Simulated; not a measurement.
**ZnS (Wurtzite-2H): converging an optical spectrum**

Numerical settings are varied one series at a time, to find where the response of ZnS (Wurtzite-2H) stops changing and what that costs.

Main program and level: unnamed code; DFT, PBE, plane-wave PAW, default files, scalar-relativistic, independent-particle optical response without local fields.

The database entry behind the starting cell differs from later determinations by our own check (about 0.4 % short), so it need not match the best structure at ambient conditions.

**1. Set-up**

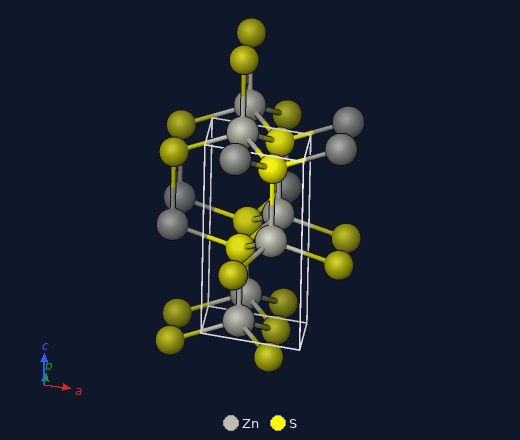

The starting structure, seen slightly off an axis (zinc light grey, sulfur yellow). 1×2×1 cells are drawn. Some periodic images of atoms are drawn too.

**2. Ground state and bands**

First the ground state: is it a metal or has it a gap?

input.yaml reads:

```yaml
crystal:
  lattice:
    - [3.811, 0.0, 0.0]
    - [-1.9055, 3.3004228138, 0.0]
    - [0.0, 0.0, 6.234]
  atoms:
    - { symbol: Zn, position: [0.6666666667, 0.3333333333, 0.5] }
    - { symbol: Zn, position: [0.3333333333, 0.6666666667, 0.0] }
    - { symbol: S, position: [0.6666666667, 0.3333333333, 0.885] }
    - { symbol: S, position: [0.3333333333, 0.6666666667, 0.385] }
kpoints:
  mp_grid: { grid: [7, 7, 4] }
  band_path:
    path:
      - [[0.0, 0.0, 0.0], [0.5, 0.0, 0.0], [0.33333333, 0.33333333, 0.0], [0.0, 0.0, 0.0], [0.0, 0.0, 0.5], [0.5, 0.0, 0.5], [0.33333333, 0.33333333, 0.5], [0.0, 0.0, 0.5]]
      - [[0.5, 0.0, 0.5], [0.5, 0.0, 0.0]]
      - [[0.33333333, 0.33333333, 0.0], [0.33333333, 0.33333333, 0.5]]
    npoints: 5
scf:
  occupations: { method: fermi_dirac, width: 0.05 }
  n_extra_bands: 8
hamiltonian:
  xc: pbe
  pseudopotentials: { kind: paw }
output:
  forces: true
  stress: true
  populations: true
  write_bands: true
```

Launch:

```console
$ dft run input.yaml --threads 4 --pin off --max-ram 8192MiB --backend cpu --events-out ev --progress --plain --runs-dir out
```

The log of the run:

```text
[...]
Crystal: 4 atoms, lattice volume = 78.411 Å³
Basis set: ecut = 420 eV, 1521 PW (Γ), exchange–correlation on 54×54×90 points (8 copies of the dense FFT grid, shifted against one another)
Bands: 26, of which v1, the nominal top of the filled ones, is band 18 counted from 1 (17 counted from 0)
[...]
Space group: P63mc (ITA 186), of the structure as read, at distance tolerance 4.3e-5 Å
k-points: 24 of 196 (time reversal used)
[...]
preconditioner: auto → Resta (q_TF=auto, 2.396 Å⁻¹)  ε∞=5.2  [insulator: Δε(μ)=2.243 eV  Ē_g=12.232 eV  σ=0.050 eV  W_gap=1.00  n_scr=22 (ndim 8)  ℏωp=25.2 eV  f_vac=0.040  D(μ)=0.00/eV (n_scr^D=0)  ε∞_Penn≈5.2]
[...]
SCF 1 converged in 6 iterations: F = -8445.419711 eV  dr2 = 8.38e-8
[...]
SCF converged after 6 iterations
Free energy (F): -8445.419711 eV
[...]
Fermi energy:    7.018779 eV
[...]
```

The job ended after 2 s (4 threads of Arm Neoverse V2, shared host; peak memory 0.37 GiB).

There is a gap, 2.25 eV on the path, so no carriers' term is needed. The cell is left with a pressure of 2.3 GPa and forces up to 0.32 eV/Å, as it stands unrelaxed at this level.

**3. Spectrum**

The spectrum is a sum over vertical transitions between filled and empty bands at the fixed density, so many empty bands are needed.

input.yaml, the sections that differ from step 2:

```yaml
kpoints:
  mp_grid: { grid: [7, 7, 4] }
scf:
  occupations: { method: fixed }
output:
  optics:
    e_range: [0, 15]
    de: 0.05
    sigma: 0.15
    nscf_kmesh: { grid: [12, 12, 6] }
    bands: { spectra_wanted_up_to: 15 }
# crystal, hamiltonian: as in step 2
```

The log of the run:

```text
[...]
Crystal: 4 atoms, lattice volume = 78.411 Å³
Basis set: ecut = 420 eV, 1521 PW (Γ)
Bands: 22, of which v1, the nominal top of the filled ones, is band 18 counted from 1 (17 counted from 0)
[...]
k-points: 24 of 196 (time reversal used)
[...]
SCF 1 converged in 9 iterations: F = -8445.419758 eV  dr2 = 6.93e-12
[...]
SCF converged after 9 iterations
Free energy (F): -8445.419758 eV
[...]
Fermi energy:    5.866352 eV
[...]
(head of the table of spectra)
# eps_inf(xx yy zz) = 6.232392 6.232392 6.277543
# eps_inf_bands = all
# eps_inf_summed_bands(xx yy zz) = 6.153089 6.153089 6.197297
# eps_inf_completed(xx yy zz) = 6.232392 6.232392 6.277543
# k_sum = mesh_cells
# eps2_relative_error = 0.0010
# eps_inf_relative_error = 0.0038
# f_sum_n_eff(xx yy zz) = 16.693649 16.693649 16.623235 of n_electrons = 36.000000
# f_sum_n_eff_momentum_only(xx yy zz) = 18.554676 18.554676 18.461037
# n_bands = 47
# n_bands_set_by = photon_energy
# valid_up_to_ev = 24.249731
# evaluated_top_ev = 41.200000
# all_electron_strengths = true
# band_completion = completed
# lanczos_steps = 8
# wanted_up_to_ev = 15.000000
# change_inside_cells = 0.0001 (estimated)
```

The job ended after 30 s (4 threads; peak memory 1.1 GiB).

The Im ε has structure finer than the step of the table below, so its rows give means over 1 eV, whole bins alone (the curve runs from 0 to 15 eV). Peaks (eV: height): E ∥ x or y 5.8: 11.8, 7.0: 12.3; E ∥ z 5.2: 11.7, 6.8: 12.6.

Table of Im ε by photon energy; means over each step:

| photon energy (eV) | E ∥ x or y | E ∥ z |
| --- | --- | --- |
| 1 | 0 | 0 |
| 2 | 0.113 | 0.140 |
| 3 | 0.968 | 1.17 |
| 4 | 2.90 | 2.33 |
| 5 | 8.19 | 10.5 |
| 6 | 9.91 | 8.29 |
| 7 | 10.3 | 10.1 |
| 8 | 6.43 | 6.02 |
| 9 | 4.16 | 3.93 |
| 10 | 3.23 | 3.24 |
| 11 | 2.03 | 2.07 |
| 12 | 1.41 | 1.43 |
| 13 | 1.05 | 1.04 |
| 14 | 0.772 | 0.867 |

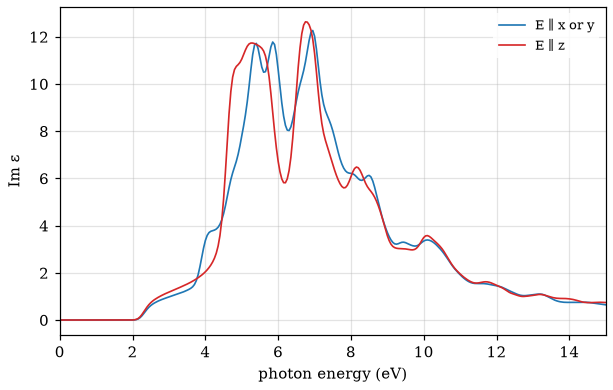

Im ε against photon energy.

**4. K-mesh of the sum at mesh points**

A plain sum over mesh points converges slowly, because sharp features of the joint density of states are sampled at few places.

input.yaml: that of step 3 with these lines changed.

```diff
@@ -22,3 +22,4 @@
     sigma: 0.15
-    nscf_kmesh: { grid: [12, 12, 6] }
+    nscf_kmesh: { grid: [4, 4, 3] }
+    kdotp_interpolation: "off"
     bands: { spectra_wanted_up_to: 15 }
```

The other runs of the series differ from it in this setting alone.

| k-mesh of the sum at mesh points | electronic dielectric constant ε∞, mean over x, y and z (by symmetry where fewer were run) | against the last (%) | curve against the last (%) | time | memory (GiB) |
| --- | --- | --- | --- | --- | --- |
| 4×4×3 | 7.264 | +16.26 | 53.1 | 2.7 s | 0.36 |
| 6×6×3 | 6.524 | +4.43 | 32.2 | 3.5 s | 0.37 |
| 7×7×4 | 6.352 | +1.67 | 25.3 | 4.8 s | 0.39 |
| 10×10×6 | 6.259 | +0.19 | 15.4 | 8.3 s | 0.51 |
| 13×13×7 | 6.25 | +0.03 | 12.4 | 12 s | 0.62 |
| 18×18×10 | 6.247 | +0.00 | 0.0 | 28 s | 1.2 |

The curve's departure is the area between Im ε of a run and of the last, over the area under the last, as far as both reach. Times are for 4 threads of Arm Neoverse V2, shared host.

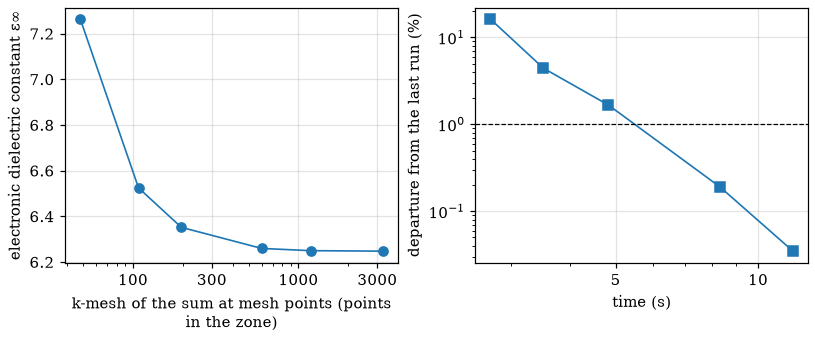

The result against the k-mesh of the sum at mesh points, and its departure from the last run against time; the dashed line marks 1 %.

The Im ε, E ∥ x or y has structure finer than the step of the table below, so its rows give means over 1 eV, whole bins alone (the curve runs from 0 to 15 eV). Peaks (eV: height): 4×4×3 2.2: 8.37, 3.9: 11.5, 4.8: 11.2, 5.3: 23.1, 5.8: 24.5, 6.4: 11.2, 7.1: 13.9; 10×10×6 5.3: 14.1, 5.8: 12.3, 6.7: 13.5, 8.5: 7.62; 18×18×10 5.6: 11.4, 6.9: 12.6.

The runs together, line E ∥ x or y. Im ε, E ∥ x or y against photon energy; means over each step:

| photon energy (eV) | 4×4×3 | 10×10×6 | 18×18×10 |
| --- | --- | --- | --- |
| 1 | 0 | 0 | 0 |
| 2 | 2.20 | 0.177 | 0.106 |
| 3 | 0.190 | 1.02 | 0.942 |
| 4 | 6.13 | 2.65 | 2.90 |
| 5 | 10.5 | 8.54 | 8.16 |
| 6 | 12.7 | 9.40 | 9.88 |
| 7 | 8.89 | 10.6 | 10.3 |
| 8 | 3.40 | 6.21 | 6.46 |
| 9 | 4.29 | 4.37 | 4.19 |
| 10 | 3.96 | 3.24 | 3.20 |
| 11 | 2.59 | 1.95 | 2.02 |
| 12 | 1.57 | 1.44 | 1.42 |
| 13 | 0.853 | 1.06 | 1.06 |
| 14 | 0.639 | 0.784 | 0.764 |

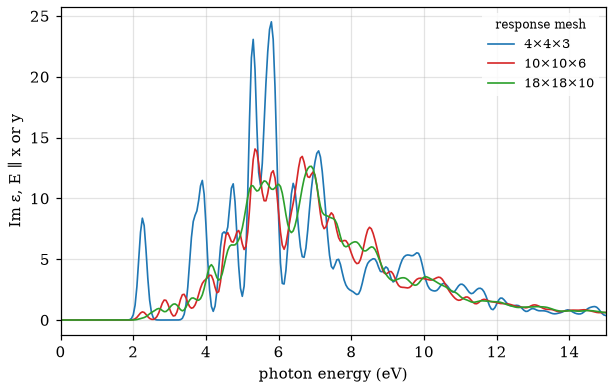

Im ε, E ∥ x or y, plotted against photon energy.

From 10×10×6 on, the result stays within 1 % of the last run, at 30 % of its time. The curve still moves by 12 % between the last two runs.

**5. K-mesh with k·p interpolation**

Interpolation inside the mesh's cells should converge on much coarser meshes.

input.yaml: that of step 4 with these lines changed.

```diff
@@ -22,4 +22,3 @@
     sigma: 0.15
-    nscf_kmesh: { grid: [4, 4, 3] }
-    kdotp_interpolation: "off"
+    nscf_kmesh: { grid: [6, 6, 2] }
     bands: { spectra_wanted_up_to: 15 }
```

The other runs of the series differ from it in this setting alone.

| k-mesh with k·p interpolation | electronic dielectric constant ε∞, mean over x, y and z (by symmetry where fewer were run) | against the last (%) | main peak (eV) | curve against the last (%) | time | memory (GiB) |
| --- | --- | --- | --- | --- | --- | --- |
| 6×6×2 | 6.248 | +0.01 | 6.94 | 0.1 | 12 s | 0.62 |
| 6×6×3 | 6.248 | +0.01 | 6.94 | 0.0 | 16 s | 0.63 |
| 9×9×4 | 6.248 | +0.00 | 6.94 | 0.0 | 41 s | 0.82 |
| 12×12×6 | 6.247 | +0.00 | 6.94 | 0.0 | 30 s | 1.1 |
| 15×15×8 | 6.247 | +0.00 | 6.94 | 0.0 | 53 s | 1.5 |

Times are for 4 threads of Arm Neoverse V2, shared host.

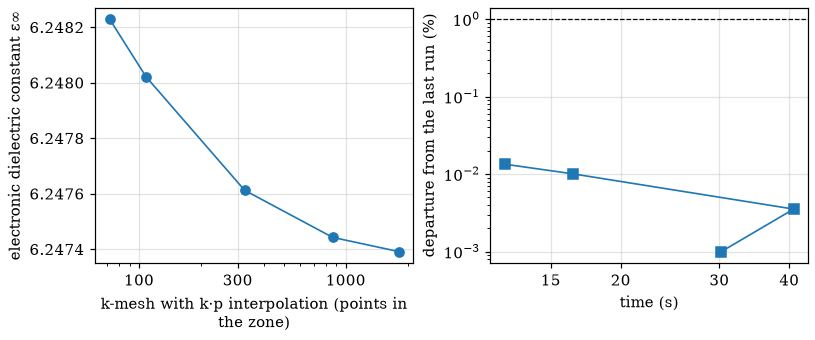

The result against the k-mesh with k·p interpolation, and its departure from the last run against time; the dashed line marks 1 %.

The Im ε, E ∥ x or y has structure finer than the step of the table below, so its rows give means over 1 eV, whole bins alone (the curve runs from 0 to 15 eV). Peaks (eV: height): 6×6×2 5.8: 11.8, 7.0: 12.2; 9×9×4 = 15×15×8 5.8: 11.8, 7.0: 12.3.

The runs together, line E ∥ x or y. The Im ε, E ∥ x or y by photon energy; means over each step:

| photon energy (eV) | 6×6×2 | 9×9×4 = 15×15×8 |
| --- | --- | --- |
| 1 | 0 | 0 |
| 2 | 0.113 | 0.113 |
| 3 | 0.968 | 0.968 |
| 4 | 2.90 | 2.90 |
| 5 | 8.19 | 8.19 |
| 6 | 9.91 | 9.91 |
| 7 | 10.3 | 10.3 |
| 8 | 6.43 | 6.43 |
| 9 | 4.16 | 4.16 |
| 10 | 3.23 | 3.23 |
| 11 | 2.03 | 2.03 |
| 12 | 1.41 | 1.41 |
| 13 | 1.06 | 1.05 |
| 14 | 0.772 | 0.772 |

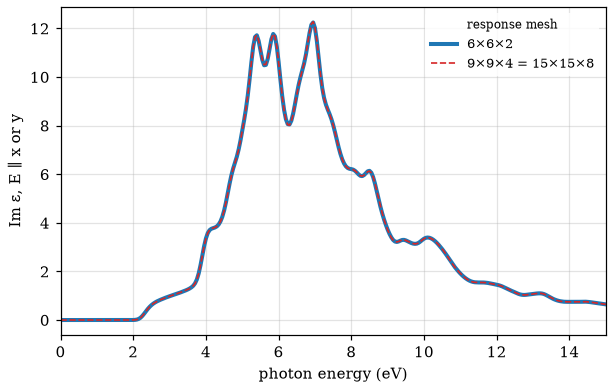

Im ε, E ∥ x or y against photon energy.

Even the cheapest run, 6×6×2, lies within 1 % of the last. The whole curve is within 5 % from 6×6×2 on.

**6. Number of bands**

Each empty band adds transitions at higher energy and a little to the static response.

input.yaml: that of step 5 with these lines changed.

```diff
@@ -22,3 +22,3 @@
     sigma: 0.15
-    nscf_kmesh: { grid: [6, 6, 2] }
-    bands: { spectra_wanted_up_to: 15 }
+    nscf_kmesh: { grid: [12, 12, 6] }
+    bands: { spectra_wanted_up_to: 6 }
```

The other runs of the series differ from it in this setting alone.

| number of bands | ε∞ from the summed bands alone | against the last (%) | main peak (eV) | time | memory (GiB) |
| --- | --- | --- | --- | --- | --- |
| 29 bands | 6.064 | -2.47 | 6.94 | 19 s | 0.92 |
| 36 bands | 6.141 | -1.23 | 6.94 | 25 s | 0.98 |
| 47 bands | 6.168 | -0.80 | 6.94 | 30 s | 1.1 |
| 67 bands | 6.193 | -0.40 | 6.94 | 43 s | 1.3 |
| 105 bands | 6.217 | +0.00 | 6.94 | 71 s | 1.6 |

Times are for 4 threads of Arm Neoverse V2, shared host.

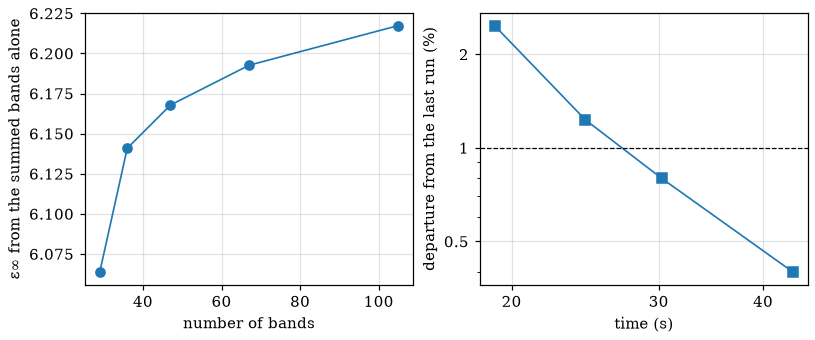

The result against the number of bands, and its departure from the last run against time; the dashed line marks 1 %.

The Im ε, E ∥ x or y, 29 bands = 47 bands = 105 bands has structure finer than the step of the table below, so its rows give means over 0.5 eV, whole bins alone (the curve runs from 0 to 7.4 eV). Peaks (eV: height): 5.85: 11.8, 6.95: 12.3.

The runs together, line E ∥ x or y. The Im ε, E ∥ x or y, 29 bands = 47 bands = 105 bands by photon energy; means over each step:

| photon energy (eV) | Im ε, E ∥ x or y, 29 bands = 47 bands = 105 bands |
| --- | --- |
| 1.5 | 0 |
| 2.0 | 0.0248 |
| 2.5 | 0.571 |
| 3.0 | 0.977 |
| 3.5 | 1.29 |
| 4.0 | 3.08 |
| 4.5 | 4.72 |
| 5.0 | 7.98 |
| 5.5 | 11.1 |
| 6.0 | 10.2 |
| 6.5 | 9.28 |
| 7.0 | 11.2 |

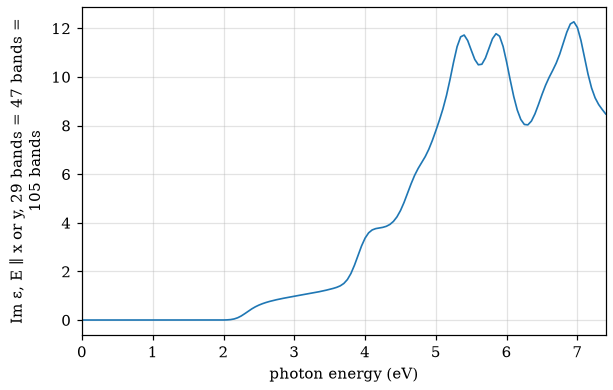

Im ε, E ∥ x or y, 29 bands = 47 bands = 105 bands, plotted against photon energy.

From 47 bands on, the result stays within 1 % of the last run, at 43 % of its time. With the program's estimate for the higher bands added, the runs give 6.247 to 6.248, so the estimate removes most of this error.

**7. Basis size**

The basis has to describe filled and empty states alike.

input.yaml: that of step 6 with these lines changed.

```diff
@@ -17,2 +17,4 @@
   pseudopotentials: { kind: paw }
+basis:
+  ecutwfc: 230.0
 output:
@@ -23,2 +25,2 @@
     nscf_kmesh: { grid: [12, 12, 6] }
-    bands: { spectra_wanted_up_to: 6 }
+    bands: { spectra_wanted_up_to: 15 }
```

The other runs of the series differ from it in this setting alone.

| basis size | electronic dielectric constant ε∞, mean over x, y and z (by symmetry where fewer were run) | against the last (%) | main peak (eV) | curve against the last (%) | time | memory (GiB) |
| --- | --- | --- | --- | --- | --- | --- |
| 230 eV | 6.028 | -3.50 | 5.94 | 10.0 | 21 s | 0.96 |
| 290 eV | 6.196 | -0.80 | 6.97 | 2.5 | 23 s | 1 |
| 360 eV | 6.246 | -0.01 | 6.94 | 0.1 | 28 s | 1.1 |
| 420 eV | 6.247 | +0.02 | 6.94 | 0.1 | 30 s | 1.1 |
| 520 eV | 6.246 | +0.00 | 6.94 | 0.0 | 37 s | 1.2 |
| 670 eV | 6.246 | +0.00 | 6.94 | 0.0 | 49 s | 1.3 |

Times are for 4 threads of Arm Neoverse V2, shared host.

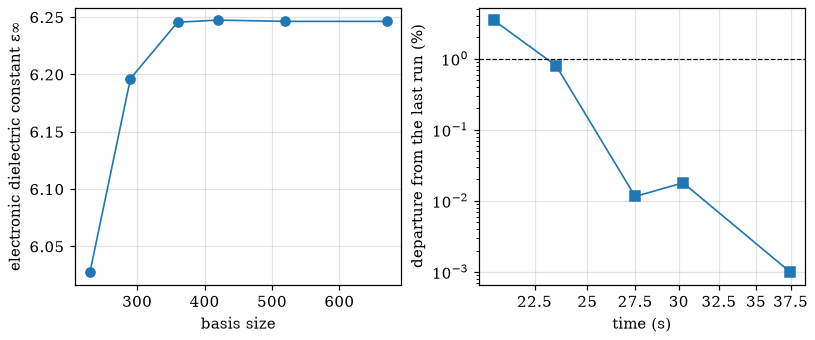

The result against the basis size, and its departure from the last run against time; the dashed line marks 1 %.

From 290 eV on, the result stays within 1 % of the last run, at 48 % of its time. The whole curve is within 5 % from 290 eV on.

**8. K-mesh of the static perturbation run**

This series holds local fields and the functional's kernel, unlike the sums above. Perturbation theory needs no empty bands, but the field response converges with the mesh more slowly than the energy.

input.yaml, the sections that differ from step 7:

```yaml
kpoints:
  mp_grid: { grid: [4, 4, 2] }
dielectric:
  field_mesh: kpoints
# crystal, scf, hamiltonian: as in step 7
# basis: removed
# output: removed
```

The other runs of the series differ from it in this setting alone.

| k-mesh of the static perturbation run | electronic dielectric constant ε∞, mean over x, y and z (by symmetry where fewer were run) | against the last (%) | time | memory (GiB) |
| --- | --- | --- | --- | --- |
| 4×4×2 | 5.508 | -5.85 | 3.6 s | 0.42 |
| 5×5×3 | 5.696 | -2.64 | 5.8 s | 0.47 |
| 7×7×4 | 5.818 | -0.54 | 14 s | 0.67 |
| 9×9×5 | 5.85 | +0.00 | 27 s | 0.99 |

Times are for 4 threads of Arm Neoverse V2, shared host.

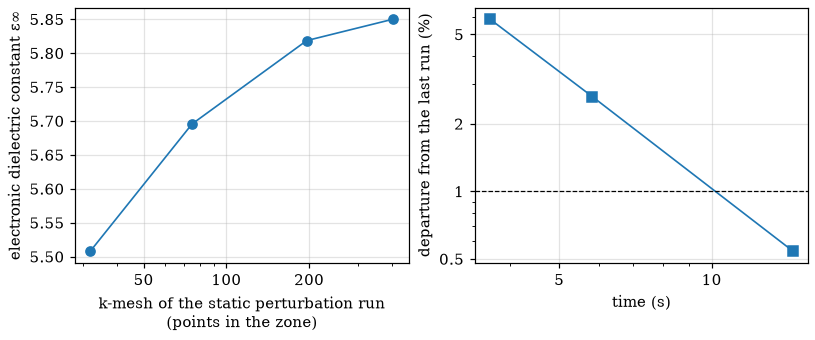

The result against the k-mesh of the static perturbation run, and its departure from the last run against time; the dashed line marks 1 %.

From 7×7×4 on, the result stays within 1 % of the last run, at 54 % of its time.

**9. Results**

| Quantity | Value |
| --- | --- |
| k-mesh of the sum at mesh points | 10×10×6 (6.259, 8.3 s) |
| k-mesh with k·p interpolation | 6×6×2 (6.248, 12 s) |
| number of bands | 47 bands (6.168, 30 s) |
| basis size | 290 eV (6.196, 23 s) |
| k-mesh of the static perturbation run | 7×7×4 (5.818, 14 s) |

Settings that hold the static response within 1 %: k-mesh of the sum at mesh points: 10×10×6; k-mesh of the static perturbation run: 7×7×4; basis size: 290 eV; number of bands (summed bands alone): 47 bands; k-mesh with k·p interpolation: 6×6×2. The static response is most sensitive to the k-mesh of the sum at mesh points, where the cheapest run is off by 16.3 %. For the whole curve within 5 %: k-mesh with k·p interpolation: 6×6×2; basis size: 290 eV. Converging each setting alone doesn't prove that they hold together. Convergence concerns the numerics only. In the base spectrum excitons and phonon-assisted transitions are missing, and so are local fields; PBE gaps are as a rule too small, which pulls the onset down and ε∞ up. In the base run ε includes the program's bounded estimate of what the bands above those summed add.

[Logs are printed without paths, hosts, clocks, repeated set-up lines and the standing remarks that a program may print on its own settings, such as how far it seeks lower states.]

[Hosts, paths, dates, database ids (printed as entryN), source tags and the programs' standing remarks are cut or masked in the printed files.]
